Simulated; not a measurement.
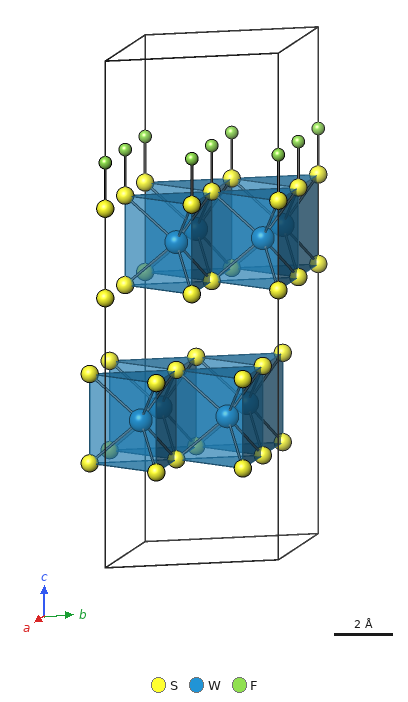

*The structure as given in the input (polyhedral view of the 2 × 2 repeat of the cell, with the vacuum cut short, seen slightly off an axis; polyhedra are completed across the faces of the cell). An atom can appear more than once, as a periodic image.*

## Geometry relaxation, with input and output: W$_{2}$S$_{4}$F (part 1 of 3)

System: W$_{2}$S$_{4}$F (slab, 7 atoms in the cell).
Method: DFT PBE+D3(BJ), scalar-relativistic, plane waves, PAW, spin-polarised.

The structure derives from an entry of the Crystallography Open Database. The input holds or restrains some coordinates. Forces given for the steps count only the free coordinates. It belongs to a series of runs on one base structure; here: F put at a top S site.

### Input
```yaml
crystal:
  lattice:
    - [3.1572031357, 0.0, 0.0]
    - [-1.5786015678, 2.7342181204, 0.0]
    - [0.0, 0.0, 28.1845726501]
  atoms:
    - { symbol: S, position: [0.3333333333, 0.6666666667, 0.3015834267] }
    - { symbol: W, position: [0.6666666667, 0.3333333333, 0.3574026073] }
    - { symbol: S, position: [0.3333333333, 0.6666666667, 0.4131787546] }
    - { symbol: S, position: [0.0, 0.0, 0.5171418552] }
    - { symbol: W, position: [0.3333333333, 0.6666666667, 0.5729969008] }
    - { symbol: S, position: [0.0, 0.0, 0.6289771281] }
    - { symbol: F, position: [0.0, 0.0, 0.6864553812], spin: 1.0 }
basis:
  ecutwfc: 420
kpoints:
  mp_grid: { grid: [9, 9, 1] }
hamiltonian:
  xc: pbe
  dispersion: d3bj
scf:
  occupations: { method: gaussian, width: 0.05 }
output:
  forces: true
  eigenvalues: true
  populations: true
  write_density: true
  write_potential: true
  elf: true
  volumetric_format: npy
magnetization:
  spin_polarized: true
relax:
  adjacent_minimum: "off"
  f_tol: 0.03
  max_steps: 70
  constraints: [{ sites: [0, 1, 2] }]
efield:
  axis: 3
  dipole_correction: true
  ramp_width: 0.04
```

Machine: 2 threads of Intel Xeon (Granite Rapids), 32 GiB of memory available, shared host.

Run as:
```bash
dft run input.yaml --threads 2 --pin off --max-ram 5120MiB --backend cpu --events-out ev --progress --plain --runs-dir out
```

### The program's output
```
Engine: dft, x86_64-unknown-linux-gnu
Pseudopotentials: kind: paw
Pseudopotential: S, paw, valence charge 6, recommended cutoff 420 eV (normal), S.paw
Pseudopotential: W, paw, valence charge 14, recommended cutoff 420 eV (normal), W.paw
Pseudopotential: F, paw, valence charge 7, recommended cutoff 420 eV (normal), F.paw
Functional definition: PBE
  parameter kappa = 0.804
  parameter beta = 0.06672455060314922
  exchange = pbe_x(kappa = kappa, mu = beta*pi^2/3)
  correlation = pbe_c(beta = beta)
Crystal: 7 atoms, lattice volume = 243.303 Å³
Basis set: ecut = 420 eV, 4691 PW (Γ), exchange–correlation on 48×48×384 points (8 copies of the dense FFT grid, shifted against one another)
Bands: 37, of which v1, the nominal top of the filled ones, is band 30 counted from 1 (29 counted from 0)
Symmetry: 6 space group operations
k-points: 12 of 81 (time reversal used)
Non-local potential: S, projectors of the file, l = 0: 2, l = 1: 2, l = 2: 2
Non-local potential: W, projectors of the file, l = 0: 3, l = 1: 2, l = 2: 2, l = 3: 1
Non-local potential: F, projectors of the file, l = 0: 2, l = 1: 2, l = 2: 1
PAW form: soft (Blöchl's): semilocal exchange-correlation on the pseudo side does not see the compensation charge
PAW one-centre angular grid: S, 110 points (default); XC on 64 Gauss nodes
PAW one-centre angular grid: W, 590 points (default); XC on 64 Gauss nodes
PAW one-centre angular grid: F, 110 points (default); XC on 64 Gauss nodes
Starting moments: Σ|m| = 1 μB on 1 of 7 sites
Initial wavefunctions: pseudopotential atomic-orbital guess
Functional: x = pbe(κ = 0.804, μ = 0.2195149727645171), c = pbe(β = 0.06672455060314922)
SCF iter   1: F=—  HF=-25190.269391 eV  |F-HF|=—  |Δ(HF+E_count)|=         —  Δρ=3.06e-2 (↑2.13e-2 ↓3.06e-2)  dr2=4.12e0  dr2_m=7.48e-1  M=0.378 μB ∫|m|=0.438 μB  β_m=0.48  ethr=3.10e-3  p=0.000 e·Å  D=1.03e-7 V/Å  ΔV_dip=-0.00 eV  dr2_dipole=1.72e-1  V_vac-E_F(+/−)=5.42/5.42 eV  ⟨swp⟩=10.9  Hψ=4860  notcnv=0
Mixer restart at iter 1: flushing history
efield: sawtooth ramp at fractional position 0.9740 (placed from the atoms, in the widest stretch of the axis that holds none; the zero of the levels goes with the place), width 0.0400; the density the first Hamiltonian is built on has a dipole p = 0.000 e·Å; the dipole correction subtracts the counter field D = 1.03e-7 V/Å, which shifts the + side's vacuum level by -0.00 eV against the − side's; the planar-averaged density in the ramp window peaks in size at 1.9e-7 e/Å³
preconditioner: auto → Resta (q_TF=auto, 2.154 Å⁻¹)  ε∞=4.0  [insulator: Δε(μ)=0.123 eV  Ē_g=8.854 eV  σ=0.050 eV  W_gap=0.51  n_scr=18 (ndim 8)  ℏωp=15.2 eV  f_vac=0.518  D(μ)=2.65/eV (n_scr^D=12)  ε∞_Penn≈4.0  vacuum switching on, ρ_ref=5.7e-3 e/Å³]
spin=Collinear: Resta preconditioning applied to the charge; magnetization (m = ρ↑ − ρ↓) channel mixes plain (no charge-response kernel on spin).
SCF iter   2: F=—  HF=-25190.375140 eV  |F-HF|=—  |Δ(HF+E_count)|=   1.06e-1  Δρ=1.87e-2 (↑1.29e-2 ↓1.87e-2)  dr2=1.30e0  dr2_m=2.55e-1  M=0.380 μB ∫|m|=0.422 μB  β_m=0.74  ethr=3.10e-3  p=0.050 e·Å  D=3.70e-2 V/Å  ΔV_dip=-1.04 eV  dr2_dipole=2.89e-2  V_vac-E_F(+/−)=5.02/6.07 eV  ⟨swp⟩=3.0  Hψ=1643  notcnv=0  defer=48  κ⁻¹=1.0e0(r=1)
density mixer auto → broyden: gapped, with many states about μ (density of states about μ 0.46 of a free-electron gas's, 18 screened modes)
SCF iter   3: F=—  HF=-25190.621756 eV  |F-HF|=—  |Δ(HF+E_count)|=   2.47e-1  Δρ=8.74e-3 (↑7.54e-3 ↓8.74e-3)  dr2=4.79e-1  dr2_m=2.68e-2  M=0.354 μB ∫|m|=0.391 μB  β_m=0.49  ethr=2.20e-3  p=0.021 e·Å  D=1.60e-2 V/Å  ΔV_dip=-0.45 eV  dr2_dipole=2.14e-3  V_vac-E_F(+/−)=5.20/5.65 eV  ⟨swp⟩=2.0  Hψ=1349  notcnv=0  defer=50  κ⁻¹=1.6e-1(r=2)
SCF iter   4: F=—  HF=-25190.778329 eV  |F-HF|=—  |Δ(HF+E_count)|=   1.57e-1  Δρ=3.55e-3 (↑3.55e-3 ↓3.46e-3)  dr2=6.74e-2  dr2_m=6.37e-3  M=0.293 μB ∫|m|=0.315 μB  β_m=1.00  ethr=8.12e-4  p=0.001 e·Å  D=5.97e-4 V/Å  ΔV_dip=-0.02 eV  dr2_dipole=3.15e-3  V_vac-E_F(+/−)=5.38/5.40 eV  ⟨swp⟩=2.0  Hψ=1560  notcnv=0  defer=49  κ⁻¹=1.1e-2(r=3)
SCF iter   5: F=—  HF=-25190.820935 eV  |F-HF|=—  |Δ(HF+E_count)|=         —  Δρ=1.57e-3 (↑1.57e-3 ↓1.45e-3)  dr2=2.03e-2  dr2_m=5.49e-4  M=0.235 μB ∫|m|=0.247 μB  β_m=1.00  ethr=1.14e-4  p=-0.015 e·Å  D=-1.14e-2 V/Å  ΔV_dip=0.32 eV  dr2_dipole=1.45e-3  V_vac-E_F(+/−)=5.62/5.30 eV  ⟨swp⟩=2.2  Hψ=1389  notcnv=0  defer=49  κ⁻¹=1.1e-2(r=3)
SCF iter   6: F=—  HF=-25190.820654 eV  |F-HF|=—  |Δ(HF+E_count)|=   2.81e-4  Δρ=9.19e-4 (↑9.19e-4 ↓8.84e-4)  dr2=9.29e-3  dr2_m=9.17e-6  M=0.232 μB ∫|m|=0.240 μB  β_m=1.00  ethr=3.43e-5  p=-0.023 e·Å  D=-1.73e-2 V/Å  ΔV_dip=0.49 eV  dr2_dipole=6.04e-4  V_vac-E_F(+/−)=5.73/5.24 eV  ⟨swp⟩=1.5  Hψ=1091  notcnv=0  defer=49  κ⁻¹=8.1e-4(r=4)
SCF iter   7: F=—  HF=-25190.819945 eV  |F-HF|=—  |Δ(HF+E_count)|=   7.09e-4  Δρ=2.86e-4 (↑2.77e-4 ↓2.86e-4)  dr2=8.28e-4  dr2_m=1.74e-5  M=0.232 μB ∫|m|=0.236 μB  β_m=1.00  ethr=1.57e-5  p=-0.037 e·Å  D=-2.72e-2 V/Å  ΔV_dip=0.77 eV  dr2_dipole=3.82e-5  V_vac-E_F(+/−)=5.92/5.15 eV  ⟨swp⟩=2.0  Hψ=1477  notcnv=0  defer=49  κ⁻¹=7.9e-5(r=5)
SCF iter   8: F=—  HF=-25190.820524 eV  |F-HF|=—  |Δ(HF+E_count)|=   5.79e-4  Δρ=1.99e-4 (↑1.99e-4 ↓1.95e-4)  dr2=3.76e-4  dr2_m=1.20e-6  M=0.233 μB ∫|m|=0.237 μB  β_m=1.00  ethr=1.40e-6  p=-0.039 e·Å  D=-2.92e-2 V/Å  ΔV_dip=0.82 eV  dr2_dipole=5.17e-7  V_vac-E_F(+/−)=5.96/5.13 eV  ⟨swp⟩=2.1  Hψ=1323  notcnv=0  defer=48  κ⁻¹=2.8e-5(r=6)
SCF iter   9: F=—  HF=-25190.820859 eV  |F-HF|=—  |Δ(HF+E_count)|=   3.35e-4  Δρ=8.36e-5 (↑7.77e-5 ↓8.36e-5)  dr2=6.45e-5  dr2_m=1.41e-6  M=0.233 μB ∫|m|=0.238 μB  β_m=1.00  ethr=6.37e-7  p=-0.040 e·Å  D=-3.00e-2 V/Å  ΔV_dip=0.85 eV  dr2_dipole=1.30e-6  V_vac-E_F(+/−)=5.97/5.12 eV  ⟨swp⟩=2.0  Hψ=1371  notcnv=0  defer=48  κ⁻¹=1.0e-5(r=7)
SCF iter  10: F=—  HF=-25190.820875 eV  |F-HF|=—  |Δ(HF+E_count)|=   1.65e-5  Δρ=4.01e-5 (↑3.36e-5 ↓4.01e-5)  dr2=1.16e-5  dr2_m=1.85e-7  M=0.233 μB ∫|m|=0.238 μB  β_m=1.00  ethr=1.09e-7  p=-0.041 e·Å  D=-3.07e-2 V/Å  ΔV_dip=0.86 eV  dr2_dipole=3.61e-8  V_vac-E_F(+/−)=5.98/5.11 eV  ⟨swp⟩=2.0  Hψ=1388  notcnv=0  defer=48  κ⁻¹=1.4e-6(r=8)
SCF iter  11: F=—  HF=-25190.820878 eV  |F-HF|=—  |Δ(HF+E_count)|=   2.45e-6  Δρ=2.00e-5 (↑2.00e-5 ↓1.85e-5)  dr2=3.03e-6  dr2_m=3.18e-8  M=0.233 μB ∫|m|=0.238 μB  β_m=1.00  ethr=1.97e-8  p=-0.041 e·Å  D=-3.09e-2 V/Å  ΔV_dip=0.87 eV  dr2_dipole=1.42e-7  V_vac-E_F(+/−)=5.98/5.11 eV  ⟨swp⟩=2.0  Hψ=1326  notcnv=0  defer=48  κ⁻¹=3.3e-6(r=8)
SCF iter  12: F=—  HF=-25190.820882 eV  |F-HF|=—  |Δ(HF+E_count)|=   4.03e-6  Δρ=1.16e-5 (↑1.16e-5 ↓1.10e-5)  dr2=1.32e-6  dr2_m=3.14e-8  M=0.233 μB ∫|m|=0.238 μB  β_m=1.00  ethr=5.14e-9  p=-0.042 e·Å  D=-3.10e-2 V/Å  ΔV_dip=0.87 eV  dr2_dipole=2.35e-7  V_vac-E_F(+/−)=5.98/5.11 eV  ⟨swp⟩=19.2  Hψ=8688  notcnv=0  κ⁻¹=5.6e-7(r=8)
SCF iter  13: F=-25190.820881 eV  HF=-25190.820882 eV  |F-HF|=1.53e-7  |Δ(HF+E_count)|=   2.34e-8  Δρ=5.07e-6 (↑4.91e-6 ↓5.07e-6)  dr2=3.02e-7  dr2_m=1.55e-9  M=0.233 μB ∫|m|=0.238 μB  ethr=2.24e-9  p=-0.042 e·Å  D=-3.11e-2 V/Å  ΔV_dip=0.88 eV  dr2_dipole=5.42e-8  V_vac-E_F(+/−)=5.98/5.11 eV  ⟨swp⟩=12.2  Hψ=7316  notcnv=0
SCF 1 converged in 13 iterations: F = -25190.820881 eV  dr2 = 3.02e-7
  greatest PAW one-centre occupation: 1.000 electrons in one spin orbital (limit 2), on the W atom at site 1 (counted from 0), in its partial waves of l = 0
relax step   1: F+E_penalty+E_count = -25190.82088145 eV  Δ(F+E_penalty+E_count) = +0.000e0 eV  max|allowed force component| = 2.706e0 eV/Å  Δτ_max = 0.0000 Å  (13 SCF iters, dr2 threshold 2.25e-5 eV, accepted)
Initial density: handed on by an earlier stage of this run
Starting moments: Σ|m| = 1 μB on 1 of 7 sites; this step starts from the density that it was given
Initial wavefunctions: those handed on with the density
iter 1 solved again at ethr=1.21e-4 eV; its pass at ethr=3.10e-3 eV (dr2=7.15e-2 eV) is discarded
```

Timing: the PBE+D3(BJ) relaxation behind this (7 atoms in its input) took 42 s of wall time on 2 threads of Intel Xeon 6975P-C (Granite Rapids). The machine was shared, so the time is rough. The program was a development build.
